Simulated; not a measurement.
# Run report: BSi2H7, molecular dynamics (part 1 of 2)

System: BSi2H7, SMILES B[SiH2][SiH3].
Method: RKS BLYP/6-31G*.

The geometry comes from this level: PBE0-D4/def2-TZVP. Figures and captions count atoms from 1; the log counts them from 0 in places.

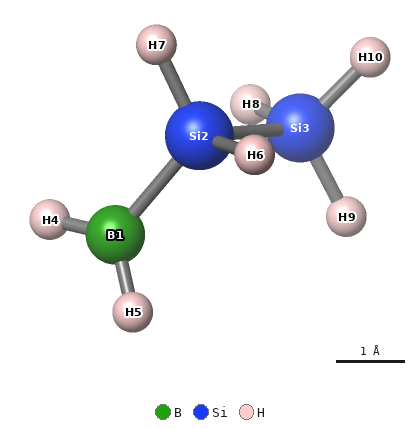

**Figure 1.** The structure as given in the input (ball-and-stick view, seen at a tilt; atoms are numbered from 1 in the order of the input). Bond lengths as drawn: B–H 1.20 Å, B–Si 1.99 Å, H–Si 1.49 Å and Si–Si 2.36 Å.

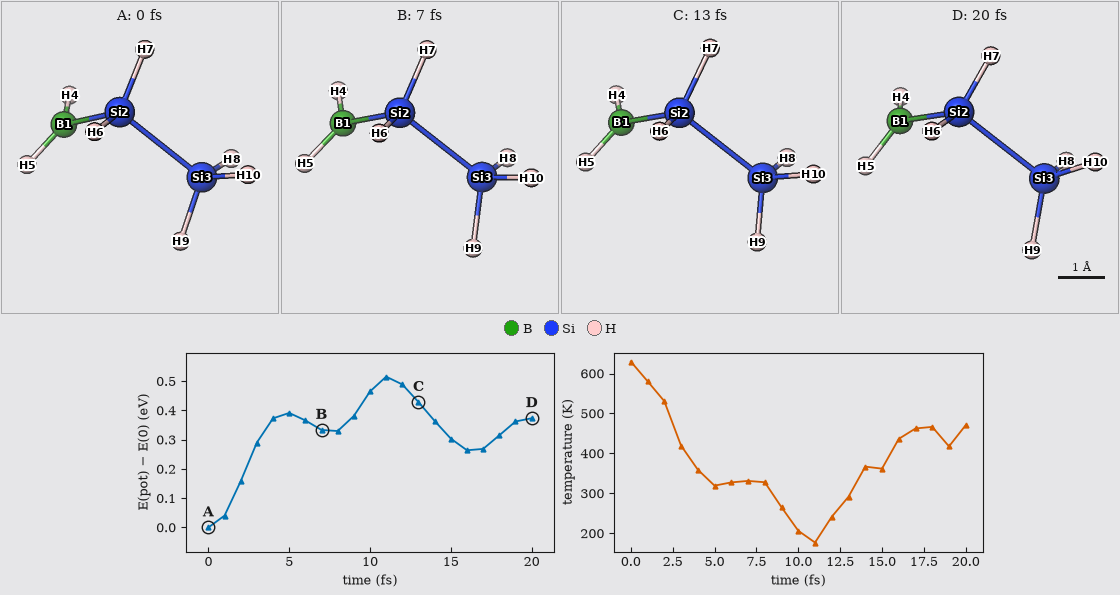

**Figure 2.** Frames of the molecular dynamics (ball-and-stick, seen at a tilt) above the curves, on which the letters mark them. The trajectory kept here has 21 frames over 20 fs. The temperature starts at 630 K, ranges from 177 to 630 K and averages 355 K over the second half. The potential energy ends 0.373 eV above its first value. After an unweighted best fit of the last frame on the first, the root-mean-square displacement is 0.18 Å.

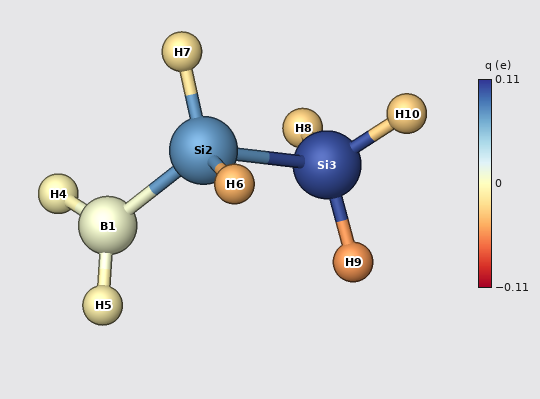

**Figure 3.** Mulliken charges, as the colour of each atom (ball-and-stick view, seen at a tilt; atoms are numbered from 1 in the order of the input). By element: B +0.01, Si +0.07 to +0.10 and H −0.05 to −0.01 e.

These pictures come from the run below.

Input file
```yaml
crystal:
  periodic: [false, false, false]
  atoms:
    - {symbol: B, position_ang: [-1.625591, 0.490499, -0.832325]}
    - {symbol: Si, position_ang: [0.300285, 0.844917, -0.486932]}
    - {symbol: Si, position_ang: [0.919375, -0.945447, 0.913828]}
    - {symbol: H, position_ang: [-1.968379, -0.220280, -1.730242]}
    - {symbol: H, position_ang: [-2.466670, 0.897777, -0.086815]}
    - {symbol: H, position_ang: [0.579811, 2.105142, 0.256397]}
    - {symbol: H, position_ang: [1.174161, 0.785802, -1.691732]}
    - {symbol: H, position_ang: [0.730395, -2.242698, 0.211173]}
    - {symbol: H, position_ang: [0.089681, -0.950975, 2.148349]}
    - {symbol: H, position_ang: [2.349933, -0.816036, 1.301300]}
basis:
  gaussian: {orbitals: "6-31G*"}
hamiltonian: {xc: {name: BLYP}}
md: {timestep: 1 fs, n_steps: 20, ensemble: nvt_langevin, temperature: 700, initial_velocities: maxwell_boltzmann, friction: 0.01, seed: 987}
```

Run as:
```bash
dft run in.yaml --threads 2 --pin off --events-out ev --progress --plain --max-ram 4352MiB
```

What the program printed
```
Functional definition: BLYP
  name "BLYP"
  cite "Becke, Phys. Rev. A 38, 3098 (1988) doi:10.1103/PhysRevA.38.3098"
  cite "Lee, Yang & Parr, Phys. Rev. B 37, 785 (1988) doi:10.1103/PhysRevB.37.785"
  parameter beta = 0.0042
  parameter a = 0.04918
  parameter b = 0.132
  parameter c = 0.2533
  parameter d = 0.349
  exchange = b88_x(beta = beta)
  correlation = lyp_c(a = a, b = b, c = c, d = d)
869 factors; their error is unknown
mean field evaluation 1: about -16540.4199 eV, gradient 2.0e1 eV
mean field evaluation 2: about -16541.2631 eV, gradient 1.5e1 eV
mean field evaluation 4: about -16542.1207 eV, gradient 1.0e0 eV
mean field evaluation 8: about -16542.0374 eV, gradient 1.6e-1 eV
mean field -16542.03747755 eV, -607.9086647044 hartree, gradient 1.7e-5 eV, S^2 0.000000; 0 other end points of the search recorded, 0 dependent functions left out
the calculation of the forces begins
reference -16542.03783575 eV, -607.9086778679 hartree; 20, 20 occupied and 47, 47 virtual orbitals, 869 factors
md step     0: t =     0.00 fs  T =   630.0 K  F+E_penalty+E_count = -16542.03747755 eV  E_kin = 0.814338 eV  (24 SCF iters)
these checks for a lower state are left out or cut short: starts, cluster_reference, orbital_swaps, neighbouring_geometries, increment
869 factors; their error is unknown
mean field evaluation 16: about -16542.0718 eV, gradient 1.6e0 eV
mean field -16541.99687799 eV, -607.9071726979 hartree, gradient 8.9e-6 eV, S^2 0.000000; 0 other end points of the search recorded, 0 dependent functions left out
[... from here on the field's lines of each further geometry are left out, up to the last ...]
md step     1: t =     1.00 fs  T =   580.9 K  F+E_penalty+E_count = -16541.99687799 eV  E_kin = 0.750829 eV  (27 SCF iters)
md step     2: t =     2.00 fs  T =   530.9 K  F+E_penalty+E_count = -16541.87925292 eV  E_kin = 0.686252 eV  (27 SCF iters)
md step     3: t =     3.00 fs  T =   419.7 K  F+E_penalty+E_count = -16541.74710136 eV  E_kin = 0.542564 eV  (28 SCF iters)
md step     4: t =     4.00 fs  T =   359.5 K  F+E_penalty+E_count = -16541.66442552 eV  E_kin = 0.464737 eV  (28 SCF iters)
md step     5: t =     5.00 fs  T =   319.4 K  F+E_penalty+E_count = -16541.64592712 eV  E_kin = 0.412903 eV  (27 SCF iters)
md step     6: t =     6.00 fs  T =   327.6 K  F+E_penalty+E_count = -16541.67158137 eV  E_kin = 0.423401 eV  (28 SCF iters)
md step     7: t =     7.00 fs  T =   331.2 K  F+E_penalty+E_count = -16541.70416646 eV  E_kin = 0.428172 eV  (27 SCF iters)
md step     8: t =     8.00 fs  T =   328.0 K  F+E_penalty+E_count = -16541.70782349 eV  E_kin = 0.423913 eV  (27 SCF iters)
md step     9: t =     9.00 fs  T =   265.3 K  F+E_penalty+E_count = -16541.65621565 eV  E_kin = 0.342976 eV  (28 SCF iters)
md step    10: t =    10.00 fs  T =   206.6 K  F+E_penalty+E_count = -16541.57254559 eV  E_kin = 0.267013 eV  (28 SCF iters)
md step    11: t =    11.00 fs  T =   177.0 K  F+E_penalty+E_count = -16541.52182726 eV  E_kin = 0.228846 eV  (28 SCF iters)
md step    12: t =    12.00 fs  T =   241.6 K  F+E_penalty+E_count = -16541.54861889 eV  E_kin = 0.312232 eV  (28 SCF iters)
md step    13: t =    13.00 fs  T =   291.7 K  F+E_penalty+E_count = -16541.60881055 eV  E_kin = 0.377058 eV  (28 SCF iters)
md step    14: t =    14.00 fs  T =   367.0 K  F+E_penalty+E_count = -16541.67342016 eV  E_kin = 0.474397 eV  (28 SCF iters)
md step    15: t =    15.00 fs  T =   362.0 K  F+E_penalty+E_count = -16541.73378110 eV  E_kin = 0.467862 eV  (28 SCF iters)
md step    16: t =    16.00 fs  T =   436.4 K  F+E_penalty+E_count = -16541.77360988 eV  E_kin = 0.564150 eV  (28 SCF iters)
md step    17: t =    17.00 fs  T =   462.5 K  F+E_penalty+E_count = -16541.76896872 eV  E_kin = 0.597859 eV  (26 SCF iters)
md step    18: t =    18.00 fs  T =   466.5 K  F+E_penalty+E_count = -16541.72248523 eV  E_kin = 0.602967 eV  (28 SCF iters)
md step    19: t =    19.00 fs  T =   417.7 K  F+E_penalty+E_count = -16541.67523133 eV  E_kin = 0.539888 eV  (28 SCF iters)
the calculation of the forces begins
reference -16541.66446597 eV, -607.8949567815 hartree; 20, 20 occupied and 47, 47 virtual orbitals, 869 factors
869 factors; their error is unknown
mean field -16541.66409951 eV, -607.8949433145 hartree, gradient 9.6e-6 eV, S^2 0.000000; 1 other end points of the search recorded, 0 dependent functions left out
the calculation of the forces begins
reference -16541.66446597 eV, -607.8949567815 hartree; 20, 20 occupied and 47, 47 virtual orbitals, 869 factors
md step    20: t =    20.00 fs  T =   471.0 K  F+E_penalty+E_count = -16541.66409951 eV  E_kin = 0.608799 eV  (25 SCF iters)
Total energy: -16541.66446597 eV, -607.8949567815 hartree
Atom 0 at    -1.725976     0.608475    -0.868611 Å, force    -0.647589    -0.522866     0.620300 eV/Å
Atom 1 at     0.309946     0.835304    -0.517912 Å, force    -1.506021     0.299520     1.502656 eV/Å
Atom 2 at     0.922970    -1.006260     0.936999 Å, force    -0.870796     0.331610     0.989965 eV/Å
Atom 3 at    -2.346156    -0.129483    -1.669674 Å, force     0.905189     0.662319     0.343521 eV/Å
Atom 4 at    -2.498797     1.031479     0.009630 Å, force     0.599814    -0.000282    -0.567031 eV/Å
Atom 5 at     0.696479     2.153850     0.178976 Å, force    -0.171909    -0.511602    -0.373673 eV/Å
Atom 6 at     1.180248     0.561938    -1.607498 Å, force     0.967159    -0.094150    -1.294274 eV/Å
Atom 7 at     0.460258    -2.228598     0.277326 Å, force    -0.230484    -0.559941    -0.343058 eV/Å
Atom 8 at     0.248363    -1.087179     2.384402 Å, force     0.766187     0.280896    -1.164739 eV/Å
Atom 9 at     2.407108    -1.120899     0.931512 Å, force     0.188451     0.114497     0.286334 eV/Å
Dipole moment:     0.018385     0.074189    -0.057558 e Å
```

Trajectory as extended XYZ (Å, eV, eV/Å), 21 frames, from step=0 to step=20
```
10
Properties=species:S:1:pos:R:3:forces:R:3 step=0 time_fs=0.0 energy=-16542.03748 temperature=630.0
B    -1.6256    0.4905   -0.8323   -0.0593   0.0359  -0.0416
Si    0.3003    0.8449   -0.4869   -0.0857   0.0893  -0.0854
Si    0.9194   -0.9454    0.9138    0.0400  -0.0236   0.0276
H    -1.9684   -0.2203   -1.7302   -0.0687  -0.0934  -0.1075
H    -2.4667    0.8978   -0.0868   -0.1277   0.0371   0.0846
H     0.5798    2.1051    0.2564    0.0707   0.1669   0.0890
H     1.1742    0.7858   -1.6917    0.1425   0.0093  -0.1438
H     0.7304   -2.2427    0.2112   -0.0122  -0.1813  -0.0629
H     0.0897   -0.9510    2.1483   -0.0873  -0.0261   0.1690
H     2.3499   -0.8160    1.3013    0.1878  -0.0141   0.0710
10
Properties=species:S:1:pos:R:3:forces:R:3 step=1 time_fs=1.0 energy=-16541.99688 temperature=580.9
B    -1.6334    0.4891   -0.8408   -0.2951   0.6260   0.5957
Si    0.3027    0.8444   -0.4859   -0.4176   0.3620   0.5507
Si    0.9200   -0.9464    0.9120   -0.3061   0.1719   0.7627
H    -1.9923   -0.1903   -1.7449   -0.1301  -0.2397  -0.2173
H    -2.4709    0.9416   -0.0671    0.2874  -0.2840  -0.3624
H     0.6146    2.1186    0.2736   -0.0735  -0.1869  -0.1560
H     1.1536    0.7652   -1.6693    0.4918  -0.0028  -0.5891
H     0.7051   -2.2243    0.2143   -0.0325  -0.4450  -0.1895
H     0.1202   -0.9664    2.2107    0.1417   0.0105  -0.4024
H     2.3413   -0.8329    1.3142    0.3340  -0.0120   0.0076
10
Properties=species:S:1:pos:R:3:forces:R:3 step=2 time_fs=2.0 energy=-16541.87925 temperature=530.9
B    -1.6419    0.4873   -0.8497   -0.4574   1.1769   1.1452
Si    0.3049    0.8436   -0.4849   -0.6733   0.6165   1.0691
Si    0.9194   -0.9473    0.9108   -0.4835   0.3206   1.4017
H    -2.0189   -0.1586   -1.7614   -0.1789  -0.3680  -0.3168
H    -2.4774    0.9830   -0.0502    0.6221  -0.5871  -0.7399
H     0.6465    2.1335    0.2915   -0.2165  -0.5141  -0.3891
H     1.1387    0.7472   -1.6546    0.7557  -0.0196  -0.9221
H     0.6810   -2.2079    0.2136   -0.0566  -0.6567  -0.2841
H     0.1473   -0.9821    2.2701    0.3008   0.0498  -0.8998
H     2.3372   -0.8489    1.3246    0.3875  -0.0184  -0.0643
10
Properties=species:S:1:pos:R:3:forces:R:3 step=3 time_fs=3.0 energy=-16541.74710 temperature=419.7
B    -1.6518    0.4863   -0.8568   -0.5396   1.5499   1.4211
Si    0.3068    0.8430   -0.4840   -0.7964   0.8162   1.3635
Si    0.9180   -0.9475    0.9096   -0.4391   0.3598   1.8598
H    -2.0520   -0.1278   -1.7794   -0.1596  -0.4096  -0.3069
H    -2.4837    1.0173   -0.0402    0.8165  -0.8036  -0.9607
H     0.6780    2.1475    0.3083   -0.3532  -0.7840  -0.5880
H     1.1298    0.7335   -1.6505    0.8703  -0.0309  -1.0586
H     0.6588   -2.1956    0.2088   -0.0711  -0.7654  -0.3259
H     0.1747   -0.9998    2.3187    0.3667   0.0954  -1.2460
H     2.3406   -0.8653    1.3322    0.3054  -0.0277  -0.1583
10
Properties=species:S:1:pos:R:3:forces:R:3 step=4 time_fs=4.0 energy=-16541.66443 temperature=359.5
B    -1.6627    0.4862   -0.8615   -0.5503   1.7018   1.3746
Si    0.3089    0.8426   -0.4839   -0.7619   0.8847   1.3357
Si    0.9163   -0.9466    0.9085   -0.2877   0.2296   2.0949
H    -2.0909   -0.1012   -1.7982   -0.0538  -0.3477  -0.1438
H    -2.4830    1.0423   -0.0369    0.8559  -0.9125  -1.0192
H     0.7086    2.1529    0.3201   -0.4629  -0.9292  -0.7119
H     1.1317    0.7228   -1.6570    0.7970  -0.0255  -0.9429
H     0.6405   -2.1917    0.2020   -0.0597  -0.7184  -0.2895
H     0.2049   -1.0191    2.3534    0.3528   0.1462  -1.4417
H     2.3478   -0.8809    1.3372    0.1705  -0.0292  -0.2563
10
Properties=species:S:1:pos:R:3:forces:R:3 step=5 time_fs=5.0 energy=-16541.64593 temperature=319.4
B    -1.6725    0.4864   -0.8652   -0.5283   1.6687   1.0527
Si    0.3109    0.8422   -0.4843   -0.5916   0.8195   1.0269
Si    0.9143   -0.9457    0.9076   -0.1102  -0.0232   2.1156
H    -2.1327   -0.0797   -1.8190    0.1320  -0.2117   0.1502
H    -2.4728    1.0590   -0.0415    0.7645  -0.9238  -0.9412
H     0.7348    2.1488    0.3237   -0.5359  -0.9509  -0.7529
H     1.1450    0.7125   -1.6706    0.5741  -0.0017  -0.6283
H     0.6232   -2.1969    0.1961   -0.0225  -0.5430  -0.1890
H     0.2411   -1.0343    2.3721    0.2565   0.1873  -1.4831
H     2.3536   -0.8969    1.3424    0.0615  -0.0212  -0.3510
```

The run behind this (10 atoms in its input) took 26 s of wall time on 2 threads of Arm Neoverse V1. The host was shared, and the program was a development build.
